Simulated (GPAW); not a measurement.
# Collinear magnetic orders of EuMg2Sb2 with GPAW

Aim: find out whether EuMg2Sb2 carries moments, and which collinear order costs least.

Program: GPAW 26.7.0. Level of theory: PBE with U = 6 eV on Eu f; plane waves with GPAW's PAW setups, scalar-relativistic. Results are calculated unless marked as measured.

The experiments to compare with:

“A-type antiferromagnetic order in semiconducting EuMg2Sb2 single crystals” (2022, arxiv:2204.05261) reports for EuMg2Sb2, trigonal CaAl2Si2-type, by isothermal magnetization up to 5.5 T (flux-grown single crystal, 1.8 K): moment (saturation moment per Eu, both field directions) 7 ± 0.5 μB [field-induced saturation moment above the critical fields, not the zero-field ordered …].

### Step 1. Set-up

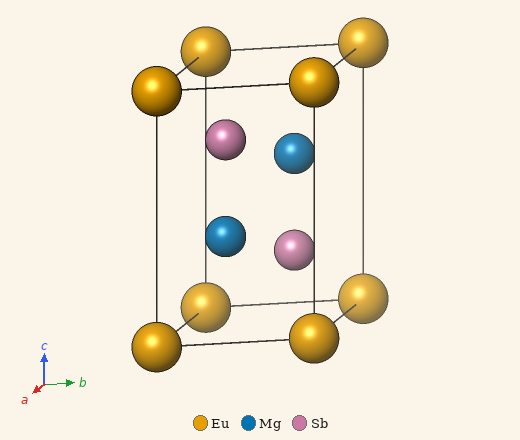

The cell as given, slightly off an axis (europium orange, magnesium blue, antimony pink). Some periodic images of atoms are drawn too.

### Step 2. Run 1 (ferro +)

Parallel moments need no larger cell; this start tests for a ferromagnetic state only. A Hubbard U of customary size acts on the open shell; it was not fitted to this crystal.

Contents of order1.py:

```python
import json
import numpy as np
from ase import Atoms
from ase.parallel import paropen, parprint
from gpaw import GPAW

atoms = Atoms(['Eu', 'Mg', 'Mg', 'Sb', 'Sb'],
    cell=[[4.695, 0.0, 0.0],
         [-2.3475, 4.06598927, 0.0],
         [0.0, 0.0, 7.724]],
    scaled_positions=[[0.0, 0.0, 0.0],
         [0.33333333, 0.66666667, 0.6308],
         [0.66666667, 0.33333333, 0.3692],
         [0.66666667, 0.33333333, 0.7471],
         [0.33333333, 0.66666667, 0.2529]],
    pbc=True,
    magmoms=[7.0, 0.0, 0.0, 0.0, 0.0])
atoms.calc = GPAW(mode={'name': 'pw', 'ecut': 700},
    xc='PBE',
    kpts={'size': (8, 8, 4), 'gamma': True},
    occupations={'name': 'fermi-dirac', 'width': 0.05},
    convergence={'density': 1e-05, 'energy': 1e-05},
    maxiter=200,
    setups={'Eu': ':f,6.0'},
    symmetry={'tolerance': 1e-4},
    txt='order1.txt')
e = atoms.get_potential_energy(force_consistent=True)
res = {'free_energy': e, 'energy_sigma0': atoms.get_potential_energy(), 'fermi_energy': atoms.calc.get_fermi_level()}
res['moments'] = atoms.get_magnetic_moments().tolist()
res['total'] = atoms.get_magnetic_moment()
parprint('site moments (muB):', np.round(res['moments'], 3))
parprint(f"total moment: {res['total']:.3f} muB")
parprint(f'free energy: {e:.6f} eV')
atoms.calc.write('order1.gpw')
with paropen('results.json', 'w') as f:
    json.dump(res, f)
```

Launch:

```console
$ OMP_NUM_THREADS=1 mpirun -n 4 gpaw python order1.py > order1.log
```

The log of the run:

```text
site moments (muB): [ 6.802e+00 -3.000e-03 -3.000e-03 -1.800e-02 -1.800e-02]
total moment: 7.000 muB
free energy: -25.734926 eV

--- order1.txt ---
Input parameters:
  mode=PW(ecut=700),
  convergence={'density': 1e-05, 'energy': 1e-05},
  kpts=MonkhorstPack(size=(8, 8, 4), gamma=True),
  maxiter=200,
  occupations=Occupations(name='fermi-dirac', width=0.05),
  setups={'Eu': ':f,6.0'},
  symmetry=Symmetry(tolerance=0.0001),
  xc=XC(name='PBE')

Diagonalizing LCAO Hamiltonian
Converting LCAO to pw mode

              Sb
         Mg

         Sb   Mg

       Eu

Atoms  # Å, Bohr magnetons
|   | symbol |         x |        y |        z |    initial magnetic moments |
|---|--------|-----------|----------|----------|-----------------------------|
| 0 |     Eu |  0.000000 | 0.000000 | 0.000000 | ( 0.0000,  0.0000,  7.0000) |
| 1 |     Mg | -0.000000 | 2.710660 | 4.872299 | ( 0.0000,  0.0000,  0.0000) |
| 2 |     Mg |  2.347500 | 1.355330 | 2.851701 | ( 0.0000,  0.0000,  0.0000) |
| 3 |     Sb |  2.347500 | 1.355330 | 5.770600 | ( 0.0000,  0.0000,  0.0000) |
| 4 |     Sb | -0.000000 | 2.710660 | 1.953400 | ( 0.0000,  0.0000,  0.0000) |

Unit cell  # Å
| periodic |         x |        y |        z |  lengths |     angles |
|----------|-----------|----------|----------|----------|------------|
|      yes |  4.695000 | 0.000000 | 0.000000 | 4.695000 |  90.000000 |
|      yes | -2.347500 | 4.065989 | 0.000000 | 4.695000 |  90.000000 |
|      yes |  0.000000 | 0.000000 | 7.724000 | 7.724000 | 120.000000 |

Number of symmetries: 12

BZ-sampling:
  Number of BZ points: 256
  Number of IBZ points: 35

  Monkhorst-Pack size: [8, 8, 4]
  Monkhorst-Pack shift: [0.0625, 0.0625, 0.125]

K-points  # in reciprocal-cell coordinates
|     |                                coordinates |     weight |
|-----|--------------------------------------------|------------|
|   0 | (  0.00000000,   0.00000000,   0.00000000) | 0.00390625 |
|   1 | (  0.00000000,   0.00000000,   0.25000000) | 0.00781250 |
|   2 | (  0.00000000,   0.00000000,   0.50000000) | 0.00390625 |
|   3 | (  0.12500000,   0.00000000,  -0.25000000) | 0.02343750 |
|   4 | (  0.12500000,   0.00000000,   0.00000000) | 0.02343750 |
|   5 | (  0.12500000,   0.00000000,   0.25000000) | 0.02343750 |
|   6 | (  0.12500000,   0.00000000,   0.50000000) | 0.02343750 |
|   7 | (  0.25000000,  -0.12500000,   0.00000000) | 0.02343750 |
|   8 | (  0.25000000,  -0.12500000,   0.25000000) | 0.04687500 |
|   9 | (  0.25000000,  -0.12500000,   0.50000000) | 0.02343750 |
| ... |                                            |            |
|  34 | (  0.50000000,   0.50000000,   0.50000000) | 0.01171875 |

Plane wave coefficients: 6228
Cutoff: 700.0 eV

Spin-components: 2 (collinear spins)
Bands:           49
Projectors:      30
Spin-degeneracy: 1
Datatype:        complex128

Parallelization:
  kpt:    4
  domain: 1
  band:   1

Density:
  Valence electrons: 67.0
  Components: 2
  Grid points: [30 30 48]
  Charge: 0.0  # |e|

Potential:
  Grid points: [30 30 48]

species:
  Eu:
    name:    Europium
    Z:       63.0
    valence: 17
    core:    46
    charge:  0.0  # [|e|]
    Hubbard: {U: 6.0,  # eV
              l: 3,
              scale: True}
    compensation charges:
      type: gauss
      rc: 0.35  # [Å]
      lmax: 2
    cutoffs:
      filter: 1.17  # [Å]
      core: 1.91  # [Å]
    projectors
    | kind |    occ | energy [eV] | rcut [Å] |
    |------|--------|-------------|----------|
    |   5s |  2.000 |     -44.666 |    1.164 |
    |   6s |  2.000 |      -3.623 |    1.164 |
    |   5p |  6.000 |     -23.775 |    1.164 |
    |   6p |  0.000 |      -1.197 |    1.164 |
    |   5d |  0.000 |      -1.557 |    1.164 |
    |   4f |  7.000 |      -2.712 |    1.164 |
    |    d |        |      25.654 |    1.164 |
    |    f |        |      24.500 |    1.164 |

    Using partial waves for Eu as LCAO basis

  Mg:
    name:    Magnesium
    Z:       12.0
    valence: 10
    core:    2
    charge:  0.0  # [|e|]
    compensation charges:
      type: gauss
      rc: 0.33  # [Å]
      lmax: 2
    cutoffs:
      filter: 1.86  # [Å]
      core: 0.54  # [Å]
    projectors
    | kind |    occ | energy [eV] | rcut [Å] |
    |------|--------|-------------|----------|
    |   2s |  2.000 |     -79.840 |    1.090 |
    |   3s |  2.000 |      -4.705 |    1.090 |
    |   2p |  6.000 |     -46.613 |    1.085 |
    |   3p |  0.000 |      -1.330 |    1.085 |
    |    d |        |       0.000 |    1.037 |

    Using partial waves for Mg as LCAO basis

  Sb:
    name:    Antimony
    Z:       51.0
    valence: 15
    core:    36
    charge:  0.0  # [|e|]
    compensation charges:
      type: gauss
      rc: 0.36  # [Å]
      lmax: 2
    cutoffs:
      filter: 2.23  # [Å]
      core: 2.23  # [Å]
    projectors
    | kind |    occ | energy [eV] | rcut [Å] |
    |------|--------|-------------|----------|
    |   5s |  2.000 |     -12.815 |    1.154 |
    |   5p |  3.000 |      -4.830 |    1.233 |
    |   4d | 10.000 |     -33.514 |    1.196 |
    |    s |        |      14.396 |    1.154 |
    |    p |        |      22.381 |    1.233 |
    |    d |        |      -6.303 |    1.196 |

    Using partial waves for Sb as LCAO basis

Reference energy: -658543.217885  # eV

eigensolver:
  PPCG
  Converge bands: occupied
  niter=2

density mixing:
  MSR1-Mixer
  Pratt-step length: 0.05
  Maximum mixing coefficient: 0.75
  Old densities: 10
  SVD Regularization: 0.005
  Good broyden scale: 1.0
  Trust region scale: 1.0
  Backstep threshold: 4.0
  History deletion threshold: 6.0
  Fourier metric: weight=20.0, sigma=0.015

occupation numbers:
  Fermi-Dirac:
    width: 0.0500  # eV

poisson solver:
  ecut: 5600.0  # eV

xc functional:
  name: PBE with 2 nearest neighbor stencil

convergence criteria:
- Maximum integral of absolute [dens]ity change: 1e-05 electrons / valence electron
- Maximum [total energy] change in last 3 cyles: 1e-05 eV / valence electron
- Maximum integral of absolute [eigenst]ate change: 4e-08 eV^2 / valence electron
maximum number of iterations: 200

SCF iterations
|iter     |      energy | eigst |  dens |  magmom |
|---------|-------------|-------|-------|---------|
|iter:   1|       0s |  -26.028531 | +0.65 |       |  +7.0097|
|iter:   2|       7s |  -25.993114 | -1.24 | -1.32 |  +7.0092|
|iter:   3|      13s |  -26.123677 | -0.83 | -1.35 |  +7.0035|
|iter:   4|      21s |  -25.728823 | -1.09 | -1.58 |  +7.0022|
|iter:   5|      28s |  -25.730967 | -2.33 | -2.01 |  +7.0010|
|iter:   6|      34s |  -25.734694 | -3.05 | -2.32 |  +7.0000|
|iter:   7|      41s |  -25.734899 | -4.01 | -2.98 |  +7.0000|
|iter:   8|      48s |  -25.734908c| -5.01 | -3.72 |  +7.0000|
|iter:   9|      54s |  -25.734910c| -5.88 | -4.09 |  +7.0000|
|iter:  10|      61s |  -25.734911c| -6.55 | -4.40 |  +7.0000|
|iter:  11|      65s |  -25.734911c| -7.41c| -4.92 |  +7.0000|
|iter:  12|      68s |  -25.734911c| -7.74c| -5.37c|  +7.0000|

Converged in 12 steps
Energy contributions relative to reference atoms: (reference = -658543.217885)

Energy contributions:
  Kinetic:          40.463710
  Coulomb:         -32.754600
  Zero:             -0.245377
  External:          0.000000
  Xc:              -33.198628
  Entropy:          -0.000032
  Spinorbit:         0.000000
  ----------------------------
  Free energy:     -25.734926
  Extrapolated:    -25.734911

dipole moment: (-12.856931, -22.268858, -42.303274)  # |e|*Ang

Total magnetic moment: (0.000000, 0.000000, 7.000001)

Local magnetic moments
|        x |        y |         z |
|----------|----------|-----------|
| 0.000000 | 0.000000 |  6.802428 |  # Eu   0
| 0.000000 | 0.000000 | -0.003326 |  # Mg   1
| 0.000000 | 0.000000 | -0.003326 |  # Mg   2
| 0.000000 | 0.000000 | -0.018372 |  # Sb   3
| 0.000000 | 0.000000 | -0.018372 |  # Sb   4

Fermi level: 5.533
Eigenvalues  # (at kpt = [0.000, 0.000, 0.000])
| band index |      eig [eV] | occ [0-1] |      eig [eV] | occ [0-1] |
|------------|---------------|-----------|---------------|-----------|
|          0 |       -70.942 |     1.000 |       -70.944 |     1.000 |
|        ... |               |           |               |           |
|         26 |         3.766 |     1.000 |         3.980 |     1.000 |
|         27 |         3.766 |     1.000 |         5.017 |     1.000 |
|         28 |         3.861 |     1.000 |         5.017 |     1.000 |
|         29 |         3.888 |     1.000 |         5.116 |     1.000 |
|         30 |         3.888 |     1.000 |         6.647 |     0.000 |
|         31 |         3.915 |     1.000 |         6.912 |     0.000 |
|         32 |         3.915 |     1.000 |         7.624 |     0.000 |
|         33 |         3.915 |     1.000 |         8.007 |     0.000 |
|         34 |         5.211 |     0.998 |         8.007 |     0.000 |
|         35 |         5.211 |     0.998 |         8.552 |     0.000 |
|         36 |         5.286 |     0.993 |         8.552 |     0.000 |
|         37 |         6.706 |     0.000 |         9.015 |     0.000 |
|         38 |         6.778 |     0.000 |         9.015 |     0.000 |
|         39 |         7.235 |     0.000 |        10.807 |     0.000 |
|         40 |         7.543 |     0.000 |        11.077 |     0.000 |
|        ... |               |           |               |           |
|         48 |        12.404 |     0.000 |        14.417 |     0.000 |

Gap: 0.541 eV
Transition (v -> c):
  (s=0, k=0, n=36, [0.00, 0.00, 0.00]) -> (s=0, k=32, n=37, [0.50, 0.50, 0.00])
Direct/indirect transitions are different
Direct gap: 1.361 eV
Transition at: (s=0->1, k=0, n=36, [0.00, 0.00, 0.00])
```

Run time: 81 s. Hardware: 4 MPI ranks of Intel Xeon 6975P-C (Granite Rapids), shared host; peak memory 1.6 GiB.

Spin moment in the augmentation sphere by atom:

| atom | spin moment in the augmentation sphere (μB) |
| --- | --- |
| Eu1 | 6.80 |
| Mg2 | 0.00 |
| Mg3 | 0.00 |
| Sb4 | -0.02 |
| Sb5 | -0.02 |

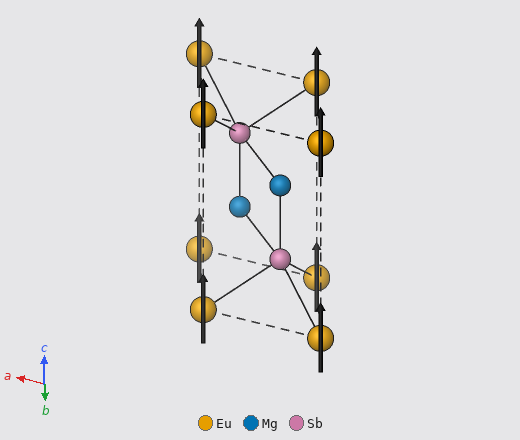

Spin moment in the augmentation sphere as arrows, the longest 6.80 μB. Up and down stand for the sign. Arrows give size and sign along the axis of quantisation, drawn up and down the page. Bonds to atoms that aren't drawn are left out. Some periodic images of atoms are drawn too.

Numbers from this step:

```yaml
magnetization: 7.000 μB
final_state: ferromagnetic
```

After 12 cycles the largest moment stands at 6.80 μB.

[end of part 1 of 2]

[Logs and program files are shortened in this print: banners, set-up blocks, solver, clock and traceback lines can be left out without a mark of their own.]

[Logs are printed without paths, hosts, clocks, repeated set-up lines and the standing remarks that a program may print on its own settings, such as how far it seeks lower states.]

[Hosts, paths, dates, database ids (printed as entryN), source tags and the programs' standing remarks are cut or masked in the printed files.]

[Where a cell is said to come from a database of computed structures, the database is the Materials Project.]
